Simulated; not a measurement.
# Run report: RbBr$_{2}$ (charge −1), geometry relaxation

System: RbBr$_{2}$, charge −1, multiplicity 3.
Method: UKS PBE0-D4/def2-TZVPD.

The geometry: PBE0-D4/def2-TZVPD start. Figures and captions count atoms from 1; the log counts them from 0 in places.

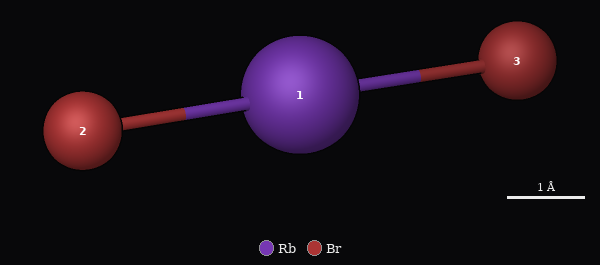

The structure as given in the input (ball-and-stick view, seen at a tilt; atoms are numbered from 1 in the order of the input). Sticks mark near contacts. Bond lengths as drawn: Br–Rb 3.20 Å.

## Input
```yaml
crystal:
  periodic: [false, false, false]
  atoms:
    - {symbol: Rb, position_ang: [-0.004382, -0.006142, 0.003517]}
    - {symbol: Br, position_ang: [0.169873, 1.501425, 2.823378]}
    - {symbol: Br, position_ang: [-0.165491, -1.495283, -2.826895]}
basis:
  gaussian: {orbitals: def2-TZVPD}
total_charge: -1
magnetization: {spin_polarized: true, initial_magnetization: 2}
hamiltonian: {xc: pbe0, dispersion: d4}
scf: {lower_state_search: "off"}
output: {orbitals: {seedname: orbitals}}
relax: {f_tol: 0.02, max_steps: 100}
```

Hardware: 4 threads of Arm Neoverse V2, 23 GiB of memory available, shared host.

Command:
```bash
dft run in.yaml --threads 4 --pin off --events-out ev --progress --plain --max-ram 3916MiB
```

## Log
```
Functional definition: PBE0
  name "PBE0"
  cite "Adamo & Barone, J. Chem. Phys. 110, 6158 (1999) doi:10.1063/1.478522"
  cite "Perdew, Burke & Ernzerhof, Phys. Rev. Lett. 77, 3865 (1996) doi:10.1103/PhysRevLett.77.3865"
  parent pbe
  parameter a = 0.25
  parameter kappa = 0.804
  parameter beta = 0.06672455060314922
  exchange = (1 - a)*pbe_x(kappa = kappa, mu = beta*pi^2/3) + a*exact_x
  correlation = pbe_c(beta = beta)
these checks for a lower state are left out or cut short: stability, starts, cluster_reference, orbital_swaps, neighbouring_geometries, increment
1116 factors; integrals over basis functions are off by at most 3.8e-4 eV
mean field evaluation 1: about -140733.5227 eV, gradient 1.5e1 eV
mean field evaluation 2: about -140733.6570 eV, gradient 1.4e1 eV
mean field evaluation 4: about -140734.0250 eV, gradient 4.3e-1 eV
mean field evaluation 8: about -140734.0324 eV, gradient 6.1e-2 eV
mean field evaluation 16: about -140734.0324 eV, gradient 1.1e-3 eV
mean field -140734.03240929 eV, -5171.8802980880 hartree, gradient 9.0e-6 eV, S^2 2.004072; 0 other end points of the search recorded, 0 dependent functions left out
the calculation of the forces begins
reference -140734.03246594 eV, -5171.8803001698 hartree; 41, 39 occupied and 106, 108 virtual orbitals, 1116 factors
relax step   1: F+E_penalty+E_count = -140734.06868818 eV  Δ(F+E_penalty+E_count) = +0.000e0 eV  max|allowed force component| = 1.009e-1 eV/Å  Δτ_max = 0.0000 Å  (34 SCF iters, accepted)
these checks for a lower state are left out or cut short: stability, starts, cluster_reference, orbital_swaps, neighbouring_geometries, increment
1116 factors; integrals over basis functions are off by at most 3.7e-4 eV
mean field evaluation 32: about -140734.0360 eV, gradient 4.2e-3 eV
mean field -140734.03598535 eV, -5171.8804295059 hartree, gradient 4.9e-6 eV, S^2 2.004080; 0 other end points of the search recorded, 0 dependent functions left out
[... from here on the field's lines of each further geometry are left out, up to the last ...]
relax step   2: F+E_penalty+E_count = -140734.07214379 eV  Δ(F+E_penalty+E_count) = -3.456e-3 eV  max|allowed force component| = 8.665e-2 eV/Å  Δτ_max = 0.0165 Å  (32 SCF iters, accepted)
relax step   3: F+E_penalty+E_count = -140734.11089489 eV  Δ(F+E_penalty+E_count) = -3.875e-2 eV  max|allowed force component| = 1.716e-1 eV/Å  Δτ_max = 0.0996 Å  (69 SCF iters, accepted)
relax step   4: F+E_penalty+E_count = -140734.14318440 eV  Δ(F+E_penalty+E_count) = -3.229e-2 eV  max|allowed force component| = 1.343e-2 eV/Å  Δτ_max = 0.1950 Å  (37 SCF iters, accepted)
relax step   5: F+E_penalty+E_count = -140734.14357025 eV  Δ(F+E_penalty+E_count) = -3.858e-4 eV  max|allowed force component| = 1.557e-2 eV/Å  Δτ_max = 0.0128 Å  (26 SCF iters, accepted)
relax step   6: F+E_penalty+E_count = -140734.14813601 eV  Δ(F+E_penalty+E_count) = -4.566e-3 eV  max|allowed force component| = 3.063e-2 eV/Å  Δτ_max = 0.0947 Å  (31 SCF iters, accepted)
relax step   7: F+E_penalty+E_count = -140734.16533713 eV  Δ(F+E_penalty+E_count) = -1.720e-2 eV  max|allowed force component| = 5.070e-2 eV/Å  Δτ_max = 0.1932 Å  (33 SCF iters, accepted)
relax step   8: F+E_penalty+E_count = -140734.18927707 eV  Δ(F+E_penalty+E_count) = -2.394e-2 eV  max|allowed force component| = 5.913e-2 eV/Å  Δτ_max = 0.1955 Å  (32 SCF iters, accepted)
relax step   9: F+E_penalty+E_count = -140734.20056931 eV  Δ(F+E_penalty+E_count) = -1.129e-2 eV  max|allowed force component| = 6.064e-2 eV/Å  Δτ_max = 0.0613 Å  (30 SCF iters, accepted)
relax step  10: F+E_penalty+E_count = -140734.23412772 eV  Δ(F+E_penalty+E_count) = -3.356e-2 eV  max|allowed force component| = 6.261e-2 eV/Å  Δτ_max = 0.1957 Å  (39 SCF iters, accepted)
relax step  11: F+E_penalty+E_count = -140734.26578806 eV  Δ(F+E_penalty+E_count) = -3.166e-2 eV  max|allowed force component| = 6.033e-2 eV/Å  Δτ_max = 0.1937 Å  (38 SCF iters, accepted)
relax step  12: F+E_penalty+E_count = -140734.29944267 eV  Δ(F+E_penalty+E_count) = -3.365e-2 eV  max|allowed force component| = 6.711e-2 eV/Å  Δτ_max = 0.1977 Å  (38 SCF iters, accepted)
relax step  13: F+E_penalty+E_count = -140734.33264011 eV  Δ(F+E_penalty+E_count) = -3.320e-2 eV  max|allowed force component| = 7.514e-2 eV/Å  Δτ_max = 0.1945 Å  (38 SCF iters, accepted)
relax step  14: F+E_penalty+E_count = -140734.37020336 eV  Δ(F+E_penalty+E_count) = -3.756e-2 eV  max|allowed force component| = 9.718e-2 eV/Å  Δτ_max = 0.1959 Å  (37 SCF iters, accepted)
relax step  15: F+E_penalty+E_count = -140734.42053328 eV  Δ(F+E_penalty+E_count) = -5.033e-2 eV  max|allowed force component| = 1.395e-1 eV/Å  Δτ_max = 0.1956 Å  (31 SCF iters, accepted)
relax step  16: F+E_penalty+E_count = -140734.49503269 eV  Δ(F+E_penalty+E_count) = -7.450e-2 eV  max|allowed force component| = 2.094e-1 eV/Å  Δτ_max = 0.1950 Å  (30 SCF iters, accepted)
relax step  17: F+E_penalty+E_count = -140734.60475027 eV  Δ(F+E_penalty+E_count) = -1.097e-1 eV  max|allowed force component| = 3.095e-1 eV/Å  Δτ_max = 0.1909 Å  (28 SCF iters, accepted)
relax step  18: F+E_penalty+E_count = -140734.76623218 eV  Δ(F+E_penalty+E_count) = -1.615e-1 eV  max|allowed force component| = 4.368e-1 eV/Å  Δτ_max = 0.1953 Å  (29 SCF iters, accepted)
relax step  19: F+E_penalty+E_count = -140734.97864987 eV  Δ(F+E_penalty+E_count) = -2.124e-1 eV  max|allowed force component| = 5.222e-1 eV/Å  Δτ_max = 0.1950 Å  (27 SCF iters, accepted)
relax step  20: F+E_penalty+E_count = -140735.17583720 eV  Δ(F+E_penalty+E_count) = -1.972e-1 eV  max|allowed force component| = 2.831e-1 eV/Å  Δτ_max = 0.1949 Å  (25 SCF iters, accepted)
relax step  21: F+E_penalty+E_count = -140735.09637273 eV  Δ(F+E_penalty+E_count) = +7.946e-2 eV  max|allowed force component| = 9.456e-1 eV/Å  Δτ_max = 0.1947 Å  (25 SCF iters, rejected (line search))
the calculation of the forces begins
reference -140735.13155225 eV, -5171.9206908468 hartree; 41, 39 occupied and 106, 108 virtual orbitals, 1116 factors
relax step  22: F+E_penalty+E_count = -140735.20106822 eV  Δ(F+E_penalty+E_count) = -2.523e-2 eV  max|allowed force component| = 1.460e-1 eV/Å  Δτ_max = 0.0950 Å  (24 SCF iters, accepted)
these checks for a lower state are left out or cut short: stability, starts, cluster_reference, orbital_swaps, neighbouring_geometries, increment
1116 factors; integrals over basis functions are off by at most 7.1e-4 eV
mean field -140735.13566885 eV, -5171.9208421292 hartree, gradient 6.0e-6 eV, S^2 2.003953; 0 other end points of the search recorded, 0 dependent functions left out
the calculation of the forces begins
reference -140735.13570601 eV, -5171.9208434947 hartree; 41, 39 occupied and 106, 108 virtual orbitals, 1116 factors
relax step  23: F+E_penalty+E_count = -140735.20558379 eV  Δ(F+E_penalty+E_count) = -4.516e-3 eV  max|allowed force component| = 1.746e-2 eV/Å  Δτ_max = 0.0287 Å  (24 SCF iters, accepted)
```

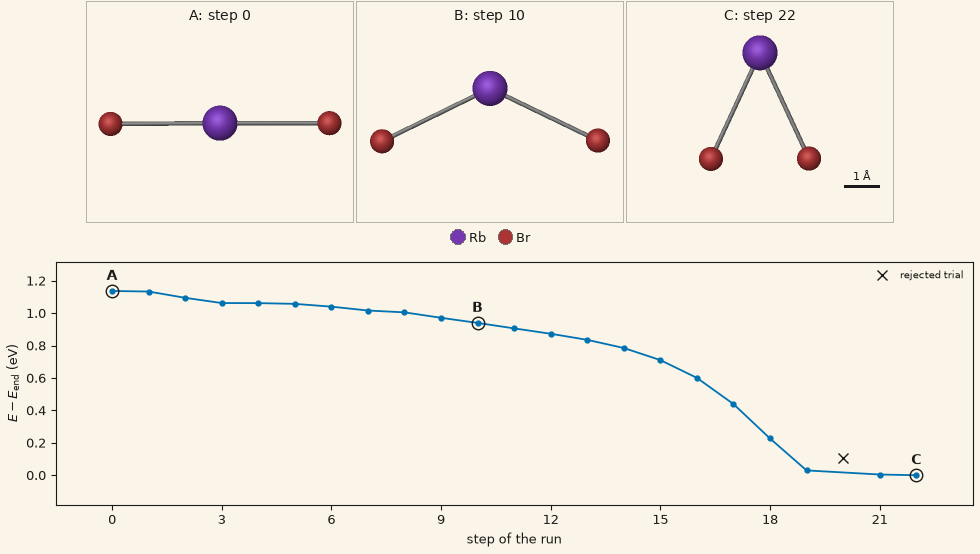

Frames of the relaxation (ball-and-stick view, seen on its broad side) above the curves, on which the letters mark them (the first geometry is step 0 here and step 1 in the log).

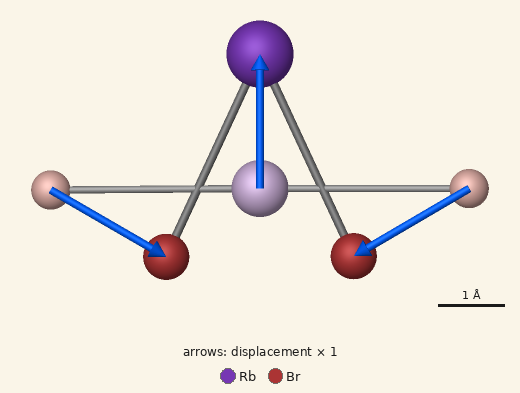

Start (faint) and end (solid) with the displacements as blue arrows, at true length (ball-and-stick view, seen on its broad side). The two geometries are laid on each other by the best rigid fit. Rb1 moves most after the best rigid fit: 2.05 Å. Largest moves by element: Rb 2.05 Å, Br 2.04 Å. Distances before and after: Rb1–Br2 3.202 → 3.409 Å. Among the angles that change: Br2–Rb1–Br3 179.6° → 49.8°. The energy falls by 1.137 eV in 22 geometry steps. Largest force component: 0.1 eV/Å at the start, 0.017 eV/Å at the end. The line search rejected the trial step at point 20 (counted from 0) and went back. (Atoms are counted from 1 in the order of the input.)

```
Total energy: -140735.20562095 eV, -5171.9234128215 hartree
Atom 0 at    -1.085160    -1.520956     0.871069 Å, force     0.008097     0.011349    -0.006500 eV/Å
Atom 1 at     0.617732     1.432015     0.830645 Å, force    -0.003205     0.001861     0.017457 eV/Å
Atom 2 at     0.467428     0.088940    -1.701714 Å, force    -0.004892    -0.013209    -0.010957 eV/Å
Dipole moment:     0.627142     0.879000    -0.503414 e Å
Checks for a lower state left out: stability, starts, cluster_reference, orbital_swaps, neighbouring_geometries, increment
```

## Trajectory as extended XYZ (Å, eV, eV/Å), 23 frames, from step=1 to step=23
```
3
Properties=species:S:1:pos:R:3:forces:R:3 step=1 energy=-140734.06869
Rb   -0.0044   -0.0061    0.0035   -0.0025  -0.0035   0.0020
Br    0.1699    1.5014    2.8234    0.0072   0.0548   0.0989
Br   -0.1655   -1.4953   -2.8269   -0.0047  -0.0512  -0.1009
3
Properties=species:S:1:pos:R:3:forces:R:3 step=2 energy=-140734.07214
Rb   -0.0054   -0.0076    0.0044   -0.0043  -0.0060   0.0035
Br    0.1713    1.5098    2.8375    0.0072   0.0481   0.0832
Br   -0.1658   -1.5022   -2.8418   -0.0029  -0.0420  -0.0867
3
Properties=species:S:1:pos:R:3:forces:R:3 step=3 energy=-140734.11089
Rb   -0.0216   -0.0303    0.0174   -0.0124  -0.0174   0.0099
Br    0.1845    1.5672    2.9177    0.0161   0.0971   0.1617
Br   -0.1629   -1.5369   -2.9351   -0.0037  -0.0797  -0.1716
3
Properties=species:S:1:pos:R:3:forces:R:3 step=4 energy=-140734.14318
Rb   -0.0420   -0.0588    0.0337   -0.0096  -0.0134   0.0077
Br    0.2048    1.6723    3.0808    0.0046   0.0051  -0.0069
Br   -0.1629   -1.6135   -3.1144    0.0050   0.0083  -0.0008
3
Properties=species:S:1:pos:R:3:forces:R:3 step=5 energy=-140734.14357
Rb   -0.0487   -0.0683    0.0391   -0.0111  -0.0156   0.0089
Br    0.2081    1.6765    3.0771    0.0054   0.0061  -0.0076
Br   -0.1594   -1.6082   -3.1162    0.0057   0.0094  -0.0014
3
Properties=species:S:1:pos:R:3:forces:R:3 step=6 energy=-140734.14814
Rb   -0.0986   -0.1382    0.0791   -0.0219  -0.0306   0.0175
Br    0.2326    1.7067    3.0482    0.0106   0.0126  -0.0140
Br   -0.1340   -1.5686   -3.1273    0.0112   0.0181  -0.0036
3
Properties=species:S:1:pos:R:3:forces:R:3 step=7 energy=-140734.16534
Rb   -0.2003   -0.2807    0.1607   -0.0362  -0.0507   0.0290
Br    0.2822    1.7677    2.9880    0.0168   0.0137  -0.0366
Br   -0.0820   -1.4870   -3.1488    0.0194   0.0370   0.0075
3
Properties=species:S:1:pos:R:3:forces:R:3 step=8 energy=-140734.18928
Rb   -0.3032   -0.4249    0.2433   -0.0377  -0.0528   0.0302
Br    0.3318    1.8228    2.9146    0.0162   0.0030  -0.0591
Br   -0.0286   -1.3979   -3.1579    0.0214   0.0497   0.0289
3
Properties=species:S:1:pos:R:3:forces:R:3 step=9 energy=-140734.20057
Rb   -0.3329   -0.4667    0.2673   -0.0433  -0.0606   0.0347
Br    0.3438    1.8182    2.8546    0.0197   0.0127  -0.0506
Br   -0.0109   -1.3515   -3.1219    0.0236   0.0479   0.0159
3
Properties=species:S:1:pos:R:3:forces:R:3 step=10 energy=-140734.23413
Rb   -0.4360   -0.6111    0.3500   -0.0447  -0.0626   0.0359
Br    0.3891    1.8348    2.7083    0.0204   0.0142  -0.0502
Br    0.0469   -1.2237   -3.0583    0.0242   0.0484   0.0143
3
Properties=species:S:1:pos:R:3:forces:R:3 step=11 energy=-140734.26579
Rb   -0.5380   -0.7540    0.4318   -0.0330  -0.0462   0.0265
Br    0.4343    1.8546    2.5701    0.0137  -0.0019  -0.0603
Br    0.1036   -1.1006   -3.0020    0.0193   0.0481   0.0339
3
Properties=species:S:1:pos:R:3:forces:R:3 step=12 energy=-140734.29944
Rb   -0.6421   -0.8999    0.5154   -0.0199  -0.0279   0.0160
Br    0.4783    1.8551    2.3917    0.0065  -0.0174  -0.0671
Br    0.1638   -0.9552   -2.9071    0.0135   0.0453   0.0511
3
Properties=species:S:1:pos:R:3:forces:R:3 step=13 energy=-140734.33264
Rb   -0.7289   -1.0217    0.5851   -0.0132  -0.0185   0.0106
Br    0.5125    1.8336    2.2015    0.0024  -0.0278  -0.0751
Br    0.2164   -0.8119   -2.7866    0.0107   0.0463   0.0646
3
Properties=species:S:1:pos:R:3:forces:R:3 step=14 energy=-140734.37020
Rb   -0.8047   -1.1278    0.6459   -0.0079  -0.0110   0.0063
Br    0.5408    1.8015    2.0104   -0.0016  -0.0444  -0.0972
Br    0.2638   -0.6736   -2.6563    0.0095   0.0554   0.0909
3
Properties=species:S:1:pos:R:3:forces:R:3 step=15 energy=-140734.42053
Rb   -0.8679   -1.2164    0.6966   -0.0068  -0.0095   0.0055
Br    0.5627    1.7586    1.8208   -0.0047  -0.0678  -0.1395
Br    0.3052   -0.5422   -2.5175    0.0115   0.0773   0.1341
3
Properties=species:S:1:pos:R:3:forces:R:3 step=16 energy=-140734.49503
Rb   -0.9189   -1.2879    0.7376   -0.0118  -0.0166   0.0095
Br    0.5783    1.7060    1.6337   -0.0062  -0.1003  -0.2094
Br    0.3406   -0.4181   -2.3713    0.0181   0.1168   0.1999
3
Properties=species:S:1:pos:R:3:forces:R:3 step=17 energy=-140734.60475
Rb   -0.9555   -1.3392    0.7670   -0.0298  -0.0418   0.0239
Br    0.5868    1.6438    1.4534   -0.0028  -0.1369  -0.3095
Br    0.3687   -0.3047   -2.2204    0.0326   0.1787   0.2856
3
Properties=species:S:1:pos:R:3:forces:R:3 step=18 energy=-140734.76623
Rb   -0.9801   -1.3738    0.7868   -0.0693  -0.0971   0.0556
Br    0.5889    1.5704    1.2724    0.0104  -0.1683  -0.4368
Br    0.3912   -0.1966   -2.0592    0.0589   0.2655   0.3811
3
Properties=species:S:1:pos:R:3:forces:R:3 step=19 energy=-140734.97865
Rb   -1.0081   -1.4129    0.8092   -0.0941  -0.1319   0.0755
Br    0.5928    1.4996    1.0908    0.0183  -0.1910  -0.5222
Br    0.4153   -0.0867   -1.9000    0.0758   0.3229   0.4467
3
Properties=species:S:1:pos:R:3:forces:R:3 step=20 energy=-140735.17584
Rb   -1.0399   -1.4575    0.8347   -0.0919  -0.1289   0.0738
Br    0.5986    1.4318    0.9082    0.0314  -0.0661  -0.2831
Br    0.4413    0.0257   -1.7429    0.0606   0.1950   0.2093
3
Properties=species:S:1:pos:R:3:forces:R:3 step=21 energy=-140735.09637 accepted=F
Rb   -1.1323   -1.5870    0.9089    0.0789   0.1106  -0.0634
Br    0.6357    1.4152    0.7179    0.0148   0.4294   0.9456
Br    0.4966    0.1717   -1.6268   -0.0937  -0.5400  -0.8822
3
Properties=species:S:1:pos:R:3:forces:R:3 step=22 energy=-140735.20107
Rb   -1.0899   -1.5276    0.8749    0.0266   0.0373  -0.0214
Br    0.6216    1.4486    0.8537   -0.0213  -0.0904  -0.1246
Br    0.4683    0.0790   -1.7286   -0.0053   0.0531   0.1460
3
Properties=species:S:1:pos:R:3:forces:R:3 step=23 energy=-140735.20558
Rb   -1.0852   -1.5210    0.8711    0.0081   0.0113  -0.0065
Br    0.6177    1.4320    0.8306   -0.0032   0.0019   0.0175
Br    0.4674    0.0889   -1.7017   -0.0049  -0.0132  -0.0110
```

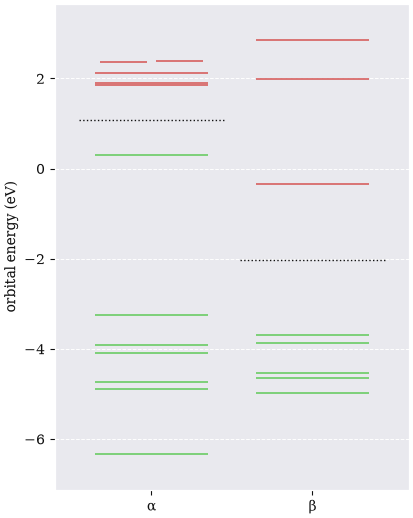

Orbital energies near the frontier for α and β spins; the dotted line parts filled from empty levels, and levels within 0.02 eV of each other stand side by side. α: highest filled 0.30 eV, lowest empty 1.85 eV, 1.55 eV apart; β: highest filled −3.70 eV, lowest empty −0.34 eV, 3.36 eV apart.

## Results in brief

- outcome: converged
- total energy: −140735.2056 eV
- mean-field energy: −140735.1357 eV
- dispersion energy: −0.0699 eV
- ⟨S²⟩: 2.004
- HOMO (either spin): 0.30 eV
- LUMO (either spin): −0.34 eV
- largest force (length of the vector) at the end: 0.018 eV/Å
- wall time: 83 s (CPU time 5.2 min)
- peak memory: 0.51 GiB

## Notes

The highest filled orbital lies above zero: either the extra electron isn't bound at this level, or the self-interaction error of the functional lifts the level.
